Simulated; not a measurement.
## YCrO4: single-point calculation (part 1 of 3)

System: YCrO4 (I4₁/amd, 12 atoms in the cell).
Method: DFT PBE+U, scalar-relativistic, plane waves, PAW, Ueff = 3.7 eV on Cr d, spin-polarised.

The structure derives from an entry of the Crystallography Open Database. Figures and captions count atoms from 1; the log counts them from 0 in places.

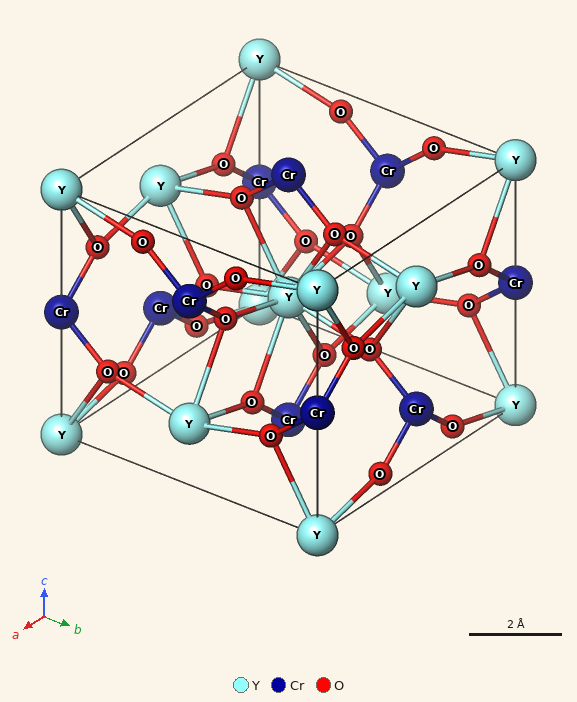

**Figure 1.** The structure (ball-and-stick view of the cell 2 times as large as that of the calculation, set on its symmetry axes, seen at an oblique angle).

The input:
```yaml
crystal:
  lattice:
    - [-3.556, 3.556, 3.1255]
    - [3.556, -3.556, 3.1255]
    - [3.556, 3.556, -3.1255]
  atoms:
    - { symbol: "Y", position: [0.0, 0.0, 0.0], spin: 0.01 }
    - { symbol: "Y", position: [0.75, 0.25, 0.5], spin: 0.01 }
    - { symbol: Cr, position: [0.5, 0.5, 0.0], spin: 0.7 }
    - { symbol: Cr, position: [0.25, 0.75, 0.5], spin: 0.7 }
    - { symbol: O, position: [0.514, 0.332, 0.182], spin: 0.01 }
    - { symbol: O, position: [0.082, 0.4, 0.318], spin: 0.01 }
    - { symbol: O, position: [0.15, 0.332, 0.818], spin: 0.01 }
    - { symbol: O, position: [0.082, 0.764, 0.682], spin: 0.01 }
    - { symbol: O, position: [0.236, 0.918, 0.318], spin: 0.01 }
    - { symbol: O, position: [0.668, 0.486, 0.818], spin: 0.01 }
    - { symbol: O, position: [0.6, 0.918, 0.682], spin: 0.01 }
    - { symbol: O, position: [0.668, 0.85, 0.182], spin: 0.01 }
magnetization:
  spin_polarized: true
basis:
  ecutwfc: 420
  fft_grid_basis: typed
kpoints:
  mp_grid: { grid: [6, 6, 6] }
hamiltonian:
  xc: pbe
  hubbard: { sites: [{ species: Cr, l: d, u_eff: 3.7 }] }
  pseudopotentials: { kind: paw }
scf:
  occupations: { method: gaussian, width: 0.05 }
output:
  forces: true
  stress: true
  eigenvalues: true
  bader: true
  write_density: true
  volumetric_format: npy
  populations: true
```

Launch command:
```bash
dft run input.yaml --threads 4 --pin off --max-ram 8192MiB --backend cpu --events-out ev --progress --plain --runs-dir out
```

What the program printed:
```
Y: projections on atomic orbitals take those of the free atom [Ar 3d10] 4s2 4p6 4d1 5s2, of charge +0.00 (hamiltonian.pseudopotentials.projection_atoms); the dataset's partial waves leave at most 3.7e-6 of an orbital's norm unspanned inside its sphere
Cr: projections on atomic orbitals take those of the free atom [Ne] 3s2 3p6 3d5 4s1, of charge +0.00 (hamiltonian.pseudopotentials.projection_atoms); the dataset's partial waves leave at most 7.0e-7 of an orbital's norm unspanned inside its sphere
O: projections on atomic orbitals take those of the free atom [He] 2s2 2p4, of charge +0.00 (hamiltonian.pseudopotentials.projection_atoms); the dataset's partial waves leave at most 1.9e-8 of an orbital's norm unspanned inside its sphere
Engine: dft, aarch64-unknown-linux-gnu
Pseudopotentials: kind: paw
Pseudopotential: Y, paw, valence charge 11, recommended cutoff 420 eV (normal), Y.paw
Pseudopotential: Cr, paw, valence charge 14, recommended cutoff 420 eV (normal), Cr.paw
Pseudopotential: O, paw, valence charge 6, recommended cutoff 420 eV (normal), O.paw
Functional definition: PBE
  parameter kappa = 0.804
  parameter beta = 0.06672455060314922
  exchange = pbe_x(kappa = kappa, mu = beta*pi^2/3)
  correlation = pbe_c(beta = beta)
Crystal: 12 atoms, lattice volume = 158.089 Å³
Basis set: ecut = 420 eV, 3079 PW (Γ), exchange–correlation on 80×80×80 points (8 copies of the dense FFT grid, shifted against one another)
Bands: 62, of which v1, the nominal top of the filled ones, is band 49 counted from 1 (48 counted from 0)
Symmetry: 16 space group operations
Space group: I41/amd (ITA 141), of the structure as read, at distance tolerance 5.4e-5 Å
Magnetic group: BNS 141.551 (UNI 1211), of the structure as read, at distance tolerance 5.4e-5 Å
k-points: 30 of 216
Non-local potential: Y, projectors of the file, l = 0: 3, l = 1: 2, l = 2: 2, l = 3: 1
Non-local potential: Cr, projectors of the file, l = 0: 3, l = 1: 2, l = 2: 3, l = 3: 1
Non-local potential: O, projectors of the file, l = 0: 2, l = 1: 2, l = 2: 1
PAW form: soft (Blöchl's): semilocal exchange-correlation on the pseudo side does not see the compensation charge
PAW one-centre angular grid: Y, 590 points (default); XC on 64 Gauss nodes
PAW one-centre angular grid: Cr, 590 points (default); XC on 64 Gauss nodes
PAW one-centre angular grid: O, 110 points (default); XC on 64 Gauss nodes
Initial density: superposition of atomic densities (chi_scale 0.1, normalization cell, long waves kept (reshape's long-wave potential 0.00 eV rms))
Starting moments: Σ|m| = 1.5 μB on 12 of 12 sites
Initial wavefunctions: pseudopotential atomic-orbital guess
Functional: x = pbe(κ = 0.804, μ = 0.2195149727645171), c = pbe(β = 0.06672455060314922)
SCF iter   1: F=—  HF=-18997.124898 eV  |F-HF|=—  |Δ(HF+E_count)|=         —  Δρ=5.56e-2 (↑4.34e-2 ↓5.56e-2)  dr2=1.76e1  dr2_m=2.70e-1  M=1.992 μB ∫|m|=2.257 μB  β_m=0.30  ethr=3.10e-3  ⟨swp⟩=5.2  Hψ=12570  notcnv=0  defer=5
preconditioner: auto → Kerker (q_TF=auto, 2.519 Å⁻¹)  [metal: Δε(μ)=0.001 eV  Ē_g=13.568 eV  σ=0.050 eV  W_gap=0.01  n_scr=46 (ndim 8)  ℏωp=26.1 eV  f_vac=0.000  D(μ)=12.24/eV (n_scr^D=138)]
spin=Collinear: Kerker preconditioning applied to the charge; magnetization (m = ρ↑ − ρ↓) channel mixes plain (no charge-response kernel on spin).
SCF iter   2: F=—  HF=-18995.789164 eV  |F-HF|=—  |Δ(HF+E_count)|=    1.34e0  Δρ=2.54e-2 (↑2.54e-2 ↓2.24e-2)  dr2=2.59e0  dr2_m=2.47e-1  M=2.000 μB ∫|m|=2.410 μB  β_m=0.30  ethr=3.10e-3  ⟨swp⟩=3.0  Hψ=7798  notcnv=0  defer=400
SCF iter   3: F=—  HF=-18995.842612 eV  |F-HF|=—  |Δ(HF+E_count)|=   5.34e-2  Δρ=1.93e-2 (↑1.93e-2 ↓1.70e-2)  dr2=1.63e0  dr2_m=1.60e-1  M=2.000 μB ∫|m|=2.472 μB  β_m=0.30  ethr=2.64e-3  ⟨swp⟩=2.0  Hψ=3978  notcnv=0  defer=400
SCF iter   4: F=—  HF=-18995.687557 eV  |F-HF|=—  |Δ(HF+E_count)|=   1.55e-1  Δρ=1.26e-2 (↑1.26e-2 ↓9.18e-3)  dr2=3.17e-1  dr2_m=8.62e-2  M=2.000 μB ∫|m|=2.484 μB  β_m=0.30  ethr=1.67e-3  ⟨swp⟩=2.5  Hψ=6302  notcnv=0  defer=398
SCF iter   5: F=—  HF=-18995.764407 eV  |F-HF|=—  |Δ(HF+E_count)|=   7.68e-2  Δρ=8.60e-3 (↑5.84e-3 ↓8.60e-3)  dr2=1.19e-1  dr2_m=5.62e-2  M=2.000 μB ∫|m|=2.530 μB  β_m=0.30  ethr=3.23e-4  ⟨swp⟩=2.5  Hψ=4764  notcnv=0  defer=374
SCF iter   6: F=—  HF=-18995.838644 eV  |F-HF|=—  |Δ(HF+E_count)|=   7.42e-2  Δρ=6.75e-3 (↑6.75e-3 ↓4.50e-3)  dr2=1.90e-2  dr2_m=3.91e-2  M=2.000 μB ∫|m|=2.567 μB  β_m=0.30  ethr=1.22e-4  ⟨swp⟩=2.1  Hψ=6383  notcnv=0  defer=370
SCF iter   7: F=—  HF=-18995.888880 eV  |F-HF|=—  |Δ(HF+E_count)|=   5.02e-2  Δρ=5.74e-3 (↑5.74e-3 ↓5.48e-3)  dr2=6.86e-2  dr2_m=2.52e-2  M=2.000 μB ∫|m|=2.579 μB  β_m=0.30  ethr=1.94e-5  ⟨swp⟩=2.1  Hψ=6217  notcnv=0  defer=370
Mixer restart at iter 7: flushing history
spin-set hold released at iteration 7 (site moments contracting): the magnetisation degrees of freedom join the quasi-Newton model from the next iteration; the mixer history was flushed
SCF iter   8: F=—  HF=-18995.911910 eV  |F-HF|=—  |Δ(HF+E_count)|=   2.30e-2  Δρ=4.47e-3 (↑4.47e-3 ↓2.63e-3)  dr2=9.38e-3  dr2_m=1.47e-2  M=2.000 μB ∫|m|=2.591 μB  β_m=0.51  ethr=1.94e-5  ⟨swp⟩=2.2  Hψ=5938  notcnv=0  defer=370
SCF iter   9: F=—  HF=-18995.947269 eV  |F-HF|=—  |Δ(HF+E_count)|=   3.54e-2  Δρ=2.86e-3 (↑2.82e-3 ↓2.86e-3)  dr2=4.56e-2  dr2_m=2.24e-3  M=2.000 μB ∫|m|=2.588 μB  β_m=0.48  ethr=9.58e-6  ⟨swp⟩=2.4  Hψ=6837  notcnv=0  defer=368
SCF iter  10: F=—  HF=-18995.949096 eV  |F-HF|=—  |Δ(HF+E_count)|=   1.83e-3  Δρ=5.16e-4 (↑4.94e-4 ↓5.16e-4)  dr2=1.11e-3  dr2_m=1.84e-4  M=2.000 μB ∫|m|=2.590 μB  β_m=0.74  ethr=9.58e-6  ⟨swp⟩=2.4  Hψ=7142  notcnv=0  defer=367
SCF iter  11: F=—  HF=-18995.949899 eV  |F-HF|=—  |Δ(HF+E_count)|=   8.03e-4  Δρ=3.58e-4 (↑3.58e-4 ↓2.41e-4)  dr2=2.74e-4  dr2_m=8.99e-5  M=2.000 μB ∫|m|=2.572 μB  β_m=0.87  ethr=1.13e-6  ⟨swp⟩=2.1  Hψ=4860  notcnv=0  defer=362
SCF iter  12: F=—  HF=-18995.950332 eV  |F-HF|=—  |Δ(HF+E_count)|=   4.33e-4  Δρ=2.24e-4 (↑2.24e-4 ↓1.84e-4)  dr2=4.36e-5  dr2_m=5.17e-5  M=2.000 μB ∫|m|=2.554 μB  β_m=0.94  ethr=2.79e-7  ⟨swp⟩=2.0  Hψ=5746  notcnv=0  defer=359
SCF iter  13: F=—  HF=-18995.950519 eV  |F-HF|=—  |Δ(HF+E_count)|=   1.87e-4  Δρ=1.97e-4 (↑1.97e-4 ↓7.01e-5)  dr2=8.22e-5  dr2_m=1.14e-5  M=2.000 μB ∫|m|=2.530 μB  β_m=0.97  ethr=4.45e-8  ⟨swp⟩=2.1  Hψ=6575  notcnv=0  defer=357
SCF iter  14: F=—  HF=-18995.950519 eV  |F-HF|=—  |Δ(HF+E_count)|=   1.62e-7  Δρ=6.18e-5 (↑6.18e-5 ↓1.83e-5)  dr2=7.23e-6  dr2_m=1.44e-6  M=2.000 μB ∫|m|=2.527 μB  β_m=0.98  ethr=4.45e-8  ⟨swp⟩=2.0  Hψ=6051  notcnv=0  defer=357
SCF iter  15: F=—  HF=-18995.950521 eV  |F-HF|=—  |Δ(HF+E_count)|=   2.82e-6  Δρ=3.49e-5 (↑2.09e-5 ↓3.49e-5)  dr2=5.86e-6  dr2_m=8.41e-8  M=2.000 μB ∫|m|=2.524 μB  β_m=0.99  ethr=7.38e-9  ⟨swp⟩=2.0  Hψ=5584  notcnv=0  defer=357
SCF iter  16: F=—  HF=-18995.950521 eV  |F-HF|=—  |Δ(HF+E_count)|=   1.39e-7  Δρ=5.62e-6 (↑5.62e-6 ↓4.18e-6)  dr2=1.33e-7  dr2_m=1.51e-8  M=2.000 μB ∫|m|=2.524 μB  β_m=0.97  ethr=5.98e-9  ⟨swp⟩=1.3  Hψ=3390  notcnv=0  defer=357
SCF iter  17: F=-18995.950521 eV  HF=-18995.950521 eV  |F-HF|=6.55e-8  |Δ(HF+E_count)|=   1.06e-7  Δρ=5.29e-6 (↑5.29e-6 ↓2.19e-6)  dr2=9.15e-8  dr2_m=5.25e-9  M=2.000 μB ∫|m|=2.523 μB  ethr=1.02e-10  ⟨swp⟩=11.4  Hψ=15268  notcnv=0
SCF 1 converged in 17 iterations: F = -18995.950521 eV  dr2 = 9.15e-8
  greatest PAW one-centre occupation: 1.000 electrons in one spin orbital (limit 2), on the Cr atom at site 3 (counted from 0), in its partial waves of l = 0
Initial density: read from a saved state, or passed on in memory by an earlier SCF of this step, an earlier step, the calling program or the single point that the run made first
Starting moments: Σ|m| = 1.5 μB on 12 of 12 sites; this step starts from the density that it was given
SCF iter   1: F=—  HF=-18995.457378 eV  |F-HF|=—  |Δ(HF+E_count)|=         —  Δρ=1.15e-2 (↑1.15e-2 ↓3.31e-6)  dr2=2.24e-1  dr2_m=4.81e-2  M=2.000 μB ∫|m|=2.221 μB  ethr=1.02e-6  ⟨swp⟩=1.0  Hψ=24546  notcnv=0
preconditioner: auto → Resta (q_TF=auto, 2.519 Å⁻¹)  ε∞=5.0  [insulator: Δε(μ)=0.762 eV  Ē_g=13.066 eV  σ=0.050 eV  W_gap=1.00  n_scr=46 (ndim 8)  ℏωp=26.1 eV  f_vac=0.082  D(μ)=0.00/eV (n_scr^D=0)  ε∞_Penn≈5.0]
spin=Collinear: Resta preconditioning applied to the charge; magnetization (m = ρ↑ − ρ↓) channel mixes plain (no charge-response kernel on spin).
SCF iter   2: F=—  HF=-18995.946708 eV  |F-HF|=—  |Δ(HF+E_count)|=         —  Δρ=1.43e-3 (↑5.91e-4 ↓1.43e-3)  dr2=2.24e-3  dr2_m=1.23e-3  M=2.000 μB ∫|m|=2.387 μB  ethr=1.02e-6  ⟨swp⟩=1.0  Hψ=13674  notcnv=0
SCF iter   3: F=—  HF=-18995.950485 eV  |F-HF|=—  |Δ(HF+E_count)|=   3.78e-3  Δρ=1.53e-4 (↑6.19e-5 ↓1.53e-4)  dr2=4.20e-5  dr2_m=1.22e-5  M=2.000 μB ∫|m|=2.508 μB  ethr=1.02e-6  ⟨swp⟩=1.0  Hψ=7862  notcnv=0
SCF iter   4: F=—  HF=-18995.950522 eV  |F-HF|=—  |Δ(HF+E_count)|=   3.68e-5  Δρ=1.99e-5 (↑1.16e-5 ↓1.99e-5)  dr2=1.57e-6  dr2_m=4.88e-8  M=2.000 μB ∫|m|=2.522 μB  ethr=4.29e-8  ⟨swp⟩=1.0  Hψ=7704  notcnv=0
SCF iter   5: F=—  HF=-18995.950521 eV  |F-HF|=—  |Δ(HF+E_count)|=   1.18e-7  Δρ=4.16e-6 (↑3.76e-6 ↓4.16e-6)  dr2=1.89e-8  dr2_m=1.80e-8  M=2.000 μB ∫|m|=2.522 μB  ethr=1.02e-10  ⟨swp⟩=1.9  Hψ=8857  notcnv=0
SCF iter   6: F=-18995.950521 eV  HF=-18995.950521 eV  |F-HF|=2.01e-9  |Δ(HF+E_count)|=   4.64e-8  Δρ=1.34e-6 (↑1.34e-6 ↓4.47e-7)  dr2=2.51e-9  dr2_m=6.18e-10  M=2.000 μB ∫|m|=2.523 μB  ethr=1.93e-11  ⟨swp⟩=1.0  Hψ=10621  notcnv=0
SCF iter   7: F=-18995.950521 eV  HF=-18995.950521 eV  |F-HF|=2.00e-9  |Δ(HF+E_count)|=    0.00e0  Δρ=1.34e-6 (↑1.34e-6 ↓4.47e-7)  dr2=2.51e-9  dr2_m=6.16e-10  M=2.000 μB ∫|m|=2.523 μB  ethr=2.56e-12  ⟨swp⟩=1.0  Hψ=11163  notcnv=0
SCF 2 converged in 7 iterations: F = -18995.950521 eV  dr2 = 2.51e-9
Symmetry: 8 space group operations
k-points: 46 of 216
SCF iter   1: F=—  HF=-18995.430221 eV  |F-HF|=—  |Δ(HF+E_count)|=         —  Δρ=2.61e-2 (↑2.61e-2 ↓3.33e-6)  dr2=5.04e-1  dr2_m=2.48e-1  M=2.000 μB ∫|m|=2.238 μB  ethr=1.02e-6  ⟨swp⟩=1.0  Hψ=37663  notcnv=0
preconditioner: auto → Resta (q_TF=auto, 2.519 Å⁻¹)  ε∞=5.0  [insulator: Δε(μ)=0.738 eV  Ē_g=13.065 eV  σ=0.050 eV  W_gap=1.00  n_scr=46 (ndim 8)  ℏωp=26.1 eV  f_vac=0.082  D(μ)=0.00/eV (n_scr^D=0)  ε∞_Penn≈5.0]
spin=Collinear: Resta preconditioning applied to the charge; magnetization (m = ρ↑ − ρ↓) channel mixes plain (no charge-response kernel on spin).
SCF iter   2: F=—  HF=-18995.938329 eV  |F-HF|=—  |Δ(HF+E_count)|=         —  Δρ=2.18e-3 (↑8.77e-4 ↓2.18e-3)  dr2=1.14e-2  dr2_m=9.81e-4  M=2.000 μB ∫|m|=2.380 μB  ethr=1.02e-6  ⟨swp⟩=1.0  Hψ=25786  notcnv=0
SCF iter   3: F=—  HF=-18995.949029 eV  |F-HF|=—  |Δ(HF+E_count)|=   1.07e-2  Δρ=3.33e-4 (↑3.33e-4 ↓1.39e-4)  dr2=1.53e-4  dr2_m=3.72e-5  M=2.000 μB ∫|m|=2.484 μB  ethr=1.02e-6  ⟨swp⟩=1.0  Hψ=17200  notcnv=0
SCF iter   4: F=—  HF=-18995.950408 eV  |F-HF|=—  |Δ(HF+E_count)|=   1.38e-3  Δρ=3.61e-5 (↑3.09e-5 ↓3.61e-5)  dr2=3.29e-6  dr2_m=3.32e-7  M=2.000 μB ∫|m|=2.514 μB  ethr=1.56e-7  ⟨swp⟩=1.0  Hψ=15656  notcnv=0
SCF iter   5: F=—  HF=-18995.950475 eV  |F-HF|=—  |Δ(HF+E_count)|=   6.67e-5  Δρ=3.96e-5 (↑2.74e-5 ↓3.96e-5)  dr2=3.06e-6  dr2_m=3.48e-7  M=2.000 μB ∫|m|=2.519 μB  ethr=3.36e-9  ⟨swp⟩=1.0  Hψ=18418  notcnv=0
SCF iter   6: F=—  HF=-18995.950508 eV  |F-HF|=—  |Δ(HF+E_count)|=   3.26e-5  Δρ=3.07e-5 (↑2.18e-5 ↓3.07e-5)  dr2=2.32e-6  dr2_m=1.21e-7  M=2.000 μB ∫|m|=2.522 μB  ethr=3.12e-9  ⟨swp⟩=1.0  Hψ=17727  notcnv=0
SCF iter   7: F=—  HF=-18995.950507 eV  |F-HF|=—  |Δ(HF+E_count)|=   3.90e-7  Δρ=8.02e-6 (↑8.02e-6 ↓3.73e-6)  dr2=1.30e-7  dr2_m=2.97e-8  M=2.000 μB ∫|m|=2.522 μB  ethr=2.37e-9  ⟨swp⟩=1.0  Hψ=14750  notcnv=0
SCF iter   8: F=—  HF=-18995.950510 eV  |F-HF|=—  |Δ(HF+E_count)|=   3.04e-6  Δρ=9.02e-6 (↑5.18e-6 ↓9.02e-6)  dr2=1.34e-7  dr2_m=1.82e-8  M=2.000 μB ∫|m|=2.522 μB  ethr=1.33e-10  ⟨swp⟩=1.0  Hψ=19559  notcnv=0
SCF iter   9: F=—  HF=-18995.950520 eV  |F-HF|=—  |Δ(HF+E_count)|=   1.00e-5  Δρ=1.14e-5 (↑1.14e-5 ↓7.90e-6)  dr2=3.74e-7  dr2_m=2.28e-8  M=2.000 μB ∫|m|=2.523 μB  ethr=1.33e-10  ⟨swp⟩=1.0  Hψ=19452  notcnv=0
SCF iter  10: F=-18995.950520 eV  HF=-18995.950520 eV  |F-HF|=1.29e-8  |Δ(HF+E_count)|=   9.65e-8  Δρ=2.79e-6 (↑2.79e-6 ↓2.58e-6)  dr2=2.05e-8  dr2_m=2.78e-9  M=2.000 μB ∫|m|=2.523 μB  ethr=1.02e-10  ⟨swp⟩=1.0  Hψ=16297  notcnv=0
SCF iter  11: F=-18995.950520 eV  HF=-18995.950520 eV  |F-HF|=1.29e-8  |Δ(HF+E_count)|=  7.28e-12  Δρ=2.79e-6 (↑2.79e-6 ↓2.58e-6)  dr2=2.05e-8  dr2_m=2.78e-9  M=2.000 μB ∫|m|=2.523 μB  ethr=2.09e-11  ⟨swp⟩=1.0  Hψ=16562  notcnv=0
SCF 3 converged in 11 iterations: F = -18995.950520 eV  dr2 = 2.05e-8
an SCF from another whole filling of 2 corrected shells (2 electrons), with the run's symmetry operations kept, reached no lower state that the run goes on to. This is no proof of a minimum. Whole fillings of corrected shells: 2 of 2 tried, 0 with no close
k-points: 30 of 216 (time reversal used)
Initial wavefunctions: those read from a saved state, or passed on in memory by an earlier step or the calling program
iter 1 solved again at ethr=9.33e-11 eV; its pass at ethr=1.02e-6 eV (dr2=9.14e-8 eV) is discarded
```

Run time: the run behind this (12 atoms in its input) took 17 min of wall time on 4 threads of Arm Neoverse N1, with a peak memory of 2.7 GiB. The host was shared with other jobs. The program was a development build.
